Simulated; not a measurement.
SrCa2EuS4

Input

```
crystal:
  lattice:
    - [0.0, -8.1320302653, 0.0]
    - [8.1320302653, 0.0, 0.0]
    - [-4.0660151326, 4.0660151326, 5.7563458244]
  atoms:
    - { symbol: Ca, position: [0.499096026, 0.002077505, 0.0053333522] }
    - { symbol: Ca, position: [1.002282558, 0.0011621764, 0.0009418091] }
    - { symbol: Ca, position: [0.4997154588, 0.4958886652, -0.0025054295] }
    - { symbol: Ca, position: [1.002334356, 0.4999096963, -0.0022612808] }
    - { symbol: Eu, position: [0.4985105619, 0.5013351683, 0.5026706131], spin: -7.0 }
    - { symbol: Sr, position: [-0.0030812037, 0.499548814, 0.4997491074] }
    - { symbol: Sr, position: [0.501319248, -0.0034839277, 0.4954003133] }
    - { symbol: Eu, position: [0.004088269, 0.0012205354, 0.5019690606], spin: 7.0 }
    - { symbol: S, position: [0.7503801307, 0.7444355471, 0.4980205592] }
    - { symbol: S, position: [0.2459855213, 0.7476672154, 0.4929608739] }
    - { symbol: S, position: [0.7522605184, 0.2522009892, 0.5004725227] }
    - { symbol: S, position: [0.2535526146, 0.2473637863, 0.4993267022] }
    - { symbol: S, position: [0.245880642, 0.2447959125, -0.0017816715] }
    - { symbol: S, position: [0.7525764947, 0.2526493446, 0.0018547317] }
    - { symbol: S, position: [0.2483295476, 0.7512423856, 0.0018995546] }
    - { symbol: S, position: [0.7511579448, 0.7495942381, -0.0004903624] }
basis:
  ecutwfc: 420
kpoints:
  mp_grid: { grid: [4, 4, 4] }
hamiltonian:
  xc: pbesol
scf:
  occupations: { method: gaussian, width: 0.05 }
  lower_state_search: "off"
output:
  forces: true
  stress: true
  eigenvalues: true
  populations: true
  hubbard: { sites: [{ species: Eu, l: f }] }
  write_density: true
  write_potential: true
  elf: true
  volumetric_format: npy
magnetization:
  spin_polarized: true
relax:
  adjacent_minimum: "off"
  f_tol: 0.03
  max_steps: 45
  cell: { stress_tol: 0.2 }
```

Command:

```sh
dft run input.yaml --threads 8 --pin off --max-ram 14336MiB --backend cpu --events-out ev --progress --plain --runs-dir out
```

The fields are those of the run's last geometry, not of the input's.

No Hubbard U on the f states and no spin–orbit coupling; spin-polarised.

Computed with DFT PBEsol, scalar-relativistic, plane waves, PAW.

Core electrons are frozen (PAW), and the valence fields are smoothed inside the atomic spheres.

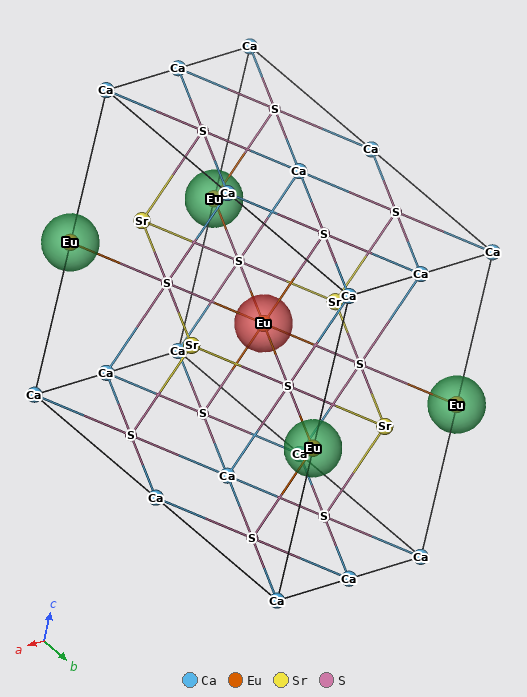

Figure 1. Isosurfaces of the spin density at +0.8 (green) and −0.8 e/Å³ (red), seen slightly off an axis. Sticks mark near contacts.

Q: Where is the spin, and how is it ordered?

A: The spin density sits on Eu: +6.7 μB and −6.7 μB in one cell of 16 atoms: antiferromagnetic in this solution, which needn't be the ground state, with every nearest magnetic neighbour opposed. The cell of the calculation (16 atoms) carries 0.0 μB of net spin moment.

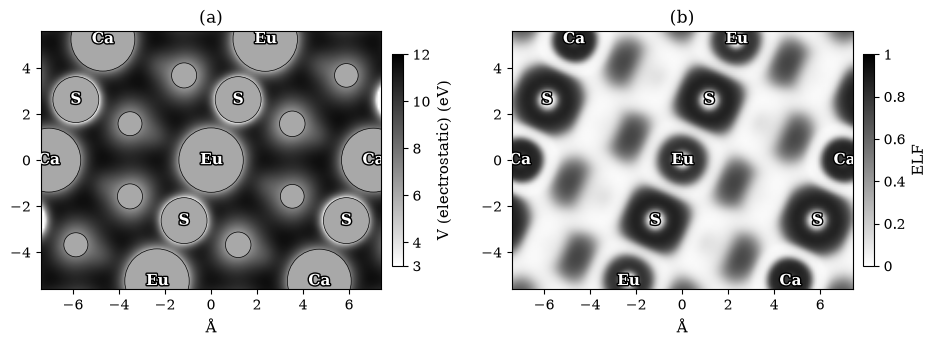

Figure 2. (a) electrostatic potential (local pseudopotential plus Hartree) felt by an electron; (b) electron localisation function on the (111) plane of the calculation cell. Grey discs cover the atomic cores in the potential map.

Q: Interpret the plot.

A: Atoms in the plane: Ca, Eu and S.
Ca–S (2.88 Å): the ELF peaks at about 0.85 in the valence shell of S, 0.9 Å from its nucleus, and is about 0.30 at the midpoint (a closed-shell, largely ionic contact).
Eu–S (2.88 Å): the ELF peaks at about 0.85 in the valence shell of S, 0.8 Å from its nucleus, and drops to about 0.15 between the two atoms: no localised pair shows between them.
The features right at Ca and Eu lie inside the PAW spheres, where the map follows smoothed inner orbitals and isn't to be read closely.
Outside the cores the potential energy rises away from the atoms and is highest about 1.7 Å from the nearest atoms; its zero is arbitrary.

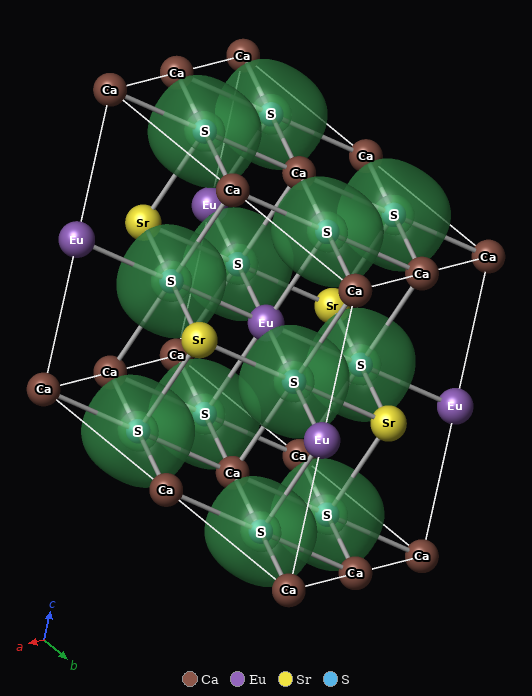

Figure 3. Isosurface of the electron localisation function at 0.65 (green), seen slightly off an axis. Core shells and regions of very low density are left out. Sticks mark near contacts.

Q: What do the ELF domains correspond to?

A: At this value the surface marks out eight regions wrapped around S (the valence shell of each), counted in one cell of 16 atoms. Regions shared between cells count once. Along the contacts the grid gives the following. Sr–S (2.88 Å): the ELF peaks at about 0.85 in the valence shell of S, 0.8 Å from its nucleus, and drops to about 0.10 between the two atoms: an ionic contact with no shared pair.

Cost: the PBEsol cell relaxation behind this (16 atoms in its input) took 4.9 min (wall time) on 8 threads of Arm Neoverse V2, with a peak memory of 3 GiB. The host was shared, so the time is rough. The program was a development build.
